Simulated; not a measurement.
# Run report: TiAl, single-point calculation

The run: single-point calculation of TiAl (2 atoms in the cell). Method and program: DFT, PBEsol, plane waves, PAW, no spin polarisation.

The structure derives from an entry of the Crystallography Open Database. Figures and captions count atoms from 1; the log counts them from 0 in places.

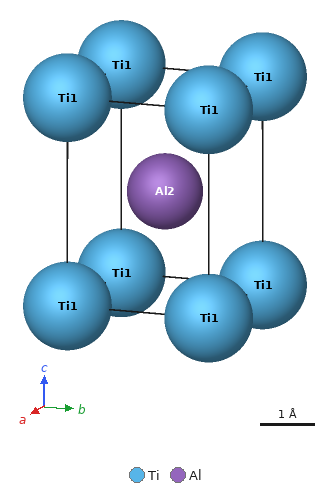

The structure (spheres-only view of the reduced cell, seen slightly off an axis; atoms are numbered from 1 in the order of the input). An atom can appear more than once, as a periodic image.

**Summary**

```json
{"quantity": "outcome", "value": "converged"}
{"quantity": "space group (tolerance 0.01 Å)", "value": "Cmmm (65)"}
{"quantity": "electrons treated", "value": "15"}
{"quantity": "free energy", "value": "−2999.2624 eV"}
{"quantity": "Fermi energy", "value": "11.186 eV"}
{"quantity": "gap on the k-point mesh", "value": "none (metallic)"}
{"quantity": "pressure", "value": "−0.58 GPa"}
{"quantity": "largest force (length of the vector)", "value": "under 0.001 eV/Å"}
{"quantity": "hardware", "value": "4 threads of Arm Neoverse V1, 24 GiB of memory available, shared host"}
{"quantity": "wall time", "value": "3.5 s (CPU time 13 s)"}
{"quantity": "peak memory", "value": "0.54 GiB"}
```

Settings chosen away from the usual ones: scf.occupations.method set to methfessel_paxton (from gaussian); scf.occupations.width set to 0.025 (from 0.1); basis.ecutrho_ratio set to 9; basis.xc_grid set to 3.

**Input**
```yaml
crystal:
  lattice:
    - [4.0125451411, 0.0, -0.0020298583]
    - [0.0, 4.0125456545, 0.0]
    - [-2.0072673657, 0.0, 1.9701188734]
  atoms:
    - { symbol: Ti, position: [0.0, 0.0, 0.0] }
    - { symbol: Al, position: [0.5, 0.5, 0.0] }
basis:
  ecutwfc: 420
  ecutrho_ratio: 9
  xc_grid: 3
kpoints:
  mp_grid: { grid: [9, 9, 17] }
hamiltonian:
  xc: pbesol
scf:
  occupations: { method: methfessel_paxton, width: 0.025 }
output:
  forces: true
  eigenvalues: true
  stress: true
```

Run as:
```bash
dft run input.yaml --threads 4 --pin off --max-ram 10240MiB --backend cpu --events-out ev --progress --plain --runs-dir out
```

**Output**
```
Engine: dft, aarch64-unknown-linux-gnu
Pseudopotentials: kind: paw
Pseudopotential: Ti, paw, valence charge 12, recommended cutoff 420 eV (normal), Ti.paw
Pseudopotential: Al, paw, valence charge 3, recommended cutoff 420 eV (normal), Al.paw
Functional definition: PBEsol
  exchange = pbesol_x
  correlation = pbesol_c
Crystal: 2 atoms, lattice volume = 31.704 Å³
Basis set: ecut = 420 eV, 625 PW (Γ), exchange–correlation on 135×135×90 points (27 copies of the dense FFT grid, shifted against one another)
Bands: 12, of which v1, the nominal top of the filled ones, is band 8 counted from 1 (7 counted from 0)
Symmetry: 4 space group operations
Space group: P2/m (ITA 10), of the structure as read, at distance tolerance 3.2e-5 Å
k-points: 385 of 1377
Non-local potential: Ti, projectors of the file, l = 0: 3, l = 1: 2, l = 2: 3, l = 3: 1
Non-local potential: Al, projectors of the file, l = 0: 2, l = 1: 2, l = 2: 1
PAW form: soft (Blöchl's): semilocal exchange-correlation on the pseudo side does not see the compensation charge
PAW frozen core: Ti, regenerated for the run's functional, and the local potential with it (the file was generated under x = pbe(κ = 0.804, μ = 0.2195149727645171), c = pbe(β = 0.06672455060314922))
PAW frozen core: Al, regenerated for the run's functional, and the local potential with it (the file was generated under x = pbe(κ = 0.804, μ = 0.2195149727645171), c = pbe(β = 0.06672455060314922))
PAW one-centre angular grid: Ti, 590 points (default); XC on 64 Gauss nodes
PAW one-centre angular grid: Al, 110 points (default); XC on 64 Gauss nodes
Initial density: superposition of atomic densities (neutral atoms: chi_scale 0, normalization atom), corrected by the library's trained network
Initial wavefunctions: pseudopotential atomic-orbital guess
Functional: x = pbesol(κ = 0.804, μ = 0.12345679012345678), c = pbesol(β = 0.046)
SCF iter   1: F=—  HF=-2999.264111 eV  |F-HF|=—  |Δ(HF+E_count)|=         —  Δρ=4.41e-3  dr2=4.71e-3  ethr=1.77e-3  ⟨swp⟩=5.1  Hψ=23541  notcnv=0
preconditioner: auto → none  [metal: Δε(μ)=0.006 eV  Ē_g=5.401 eV  σ=0.025 eV  W_gap=0.19  n_scr=6 (ndim 8)  ℏωp=17.4 eV  f_vac=0.000  D(μ)=1.98/eV (n_scr^D=20)  sad-step TF]
SCF iter   2: F=—  HF=-2999.262881 eV  |F-HF|=—  |Δ(HF+E_count)|=   1.23e-3  S|Δr|=    0.00e0  Δρ=2.19e-3  dr2=2.01e-3  ethr=3.14e-5  ⟨swp⟩=2.5  Hψ=9912  notcnv=0  defer=134
SCF iter   3: F=—  HF=-2999.262398 eV  |F-HF|=—  |Δ(HF+E_count)|=   4.83e-4  S|Δr|=    0.00e0  Δρ=3.57e-4  dr2=3.81e-5  ethr=1.34e-5  ⟨swp⟩=2.0  Hψ=7412  notcnv=0  defer=134
SCF iter   4: F=—  HF=-2999.262389 eV  |F-HF|=—  |Δ(HF+E_count)|=   9.38e-6  S|Δr|=    0.00e0  Δρ=1.18e-4  dr2=3.66e-6  ethr=2.54e-7  ⟨swp⟩=2.0  Hψ=5875  notcnv=0  defer=134
SCF iter   5: F=—  HF=-2999.262388 eV  |F-HF|=—  |Δ(HF+E_count)|=   2.87e-7  S|Δr|=    0.00e0  Δρ=3.08e-5  dr2=2.08e-7  ethr=2.44e-8  ⟨swp⟩=1.7  Hψ=5168  notcnv=0  defer=134
SCF iter   6: F=-2999.262388 eV  HF=-2999.262388 eV  |F-HF|=1.92e-9  |Δ(HF+E_count)|=   2.78e-8  S|Δr|=    0.00e0  Δρ=5.01e-6  dr2=2.27e-9  ethr=6.67e-10  ⟨swp⟩=4.9  Hψ=14293  notcnv=0
the search or the solves at the SCF's close seem to have found levels that the self-consistency loop had missed (the run counts 1). By its estimate they hold under 1e-12 electrons; where the run keeps them, the occupations were computed again with them
SCF 1 converged in 6 iterations: F = -2999.262388 eV  dr2 = 2.27e-9
  greatest PAW one-centre occupation: 0.999 electrons in one spin orbital (limit 2), on the Ti atom at site 0 (counted from 0), in its partial waves of l = 0
```

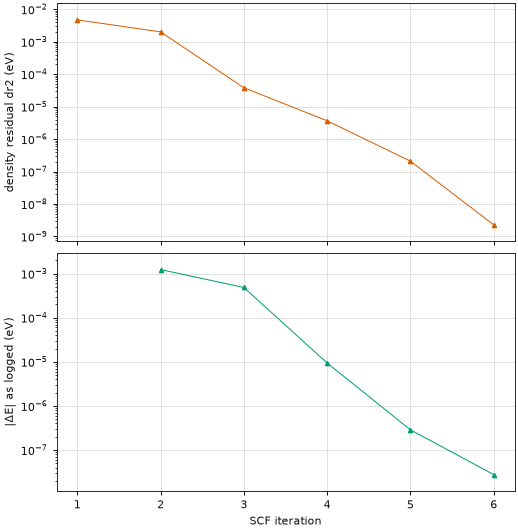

Convergence of the self-consistent field: density residual dr2 and size of the energy change against the SCF iteration. The residual falls at every step.

```
SCF converged after 6 iterations
Stability not checked: this state was not tested for a lower state beside it, because cold or Methfessel-Paxton smearing, or corrected tetrahedra, fill the levels in a way that the test cannot read (fill_not_monotonic; see scf.lower_state_search)
Free energy (F): -2999.262388 eV
Harris-Foulkes:  -2999.262388 eV  (|F-HF|=1.92e-9)
Internal energy: -2999.262394 eV  (E = F + TS)
E sigma→0 (E₀):  -2999.262390 eV
Entropy (-TS):   0.000006 eV (0.003 meV/atom)
Fermi energy:    11.185945 eV
--- Per-component energies (eV) ---
  E_band       = -160.240754
  E_kinetic    = 297.174300
  E_local      = -1063.598129  (includes V_loc(G=0)·N_el)
  E_nonlocal   = 20.543381
  E_hartree    = 456.144430
  E_xc         = -136.912359
  E_vxc        = -151.715406  (∫ρ·V_xc dr)
  E_paw        = -1477.895255  (= ΣΔE_a)
  E_vpaw       = -174.933960  (= ΣTr[D̂ρ^β])
  E_aug_tail   = -0.000004  (compensation charges beyond the density's cutoff)
  E_ewald      = -1094.877282
  E_core_change = 0.158523  (= ΣΔE_core)
  E_smearing   = 0.000006  (= −TS)
  E_closure    = -0.000000  (closes the sum)
  Σ components = -2999.262388   (vs F -2999.262388, Δ=0.00e0)
--- Forces (eV/Å), atoms counted from 1 ---
  atom   1  Ti     0.00000000     0.00000000     0.00000000
  atom   2  Al     0.00000000     0.00000000     0.00000000
  max |Σ_I F_I| component: 0.00e0 eV/Å
--- Stress (GPa, compression-positive) ---
       -2.095214       0.000000       0.056566
        0.000000       0.353408       0.000000
        0.056566       0.000000       0.003600
  P = ⅓ Tr σ = -0.5794 GPa (-5.794 kbar)
--- Band table (eV; the first three rows and the last of 385) ---
  k-point 0: bands = ["-45.1317", "-21.6383", "-21.1930", "-21.1860", "2.0650", "9.2835", "10.3181", "10.9620", "13.3548", "13.4191", "14.5303", "17.6482"]
  k-point 1: bands = ["-45.1275", "-21.6342", "-21.2101", "-21.2013", "2.2058", "9.3971", "10.3685", "10.8248", "13.3209", "13.6444", "14.3955", "17.6368"]
  k-point 2: bands = ["-45.1154", "-21.6223", "-21.2578", "-21.2451", "2.6224", "9.7037", "10.5088", "10.5637", "13.0460", "13.9926", "14.3593", "16.8682"]
  k-point 384: bands = ["-45.0738", "-21.6324", "-21.5973", "-21.1646", "5.5775", "8.6756", "9.2059", "10.9229", "12.6282", "13.1551", "13.4287", "15.5200"]
```
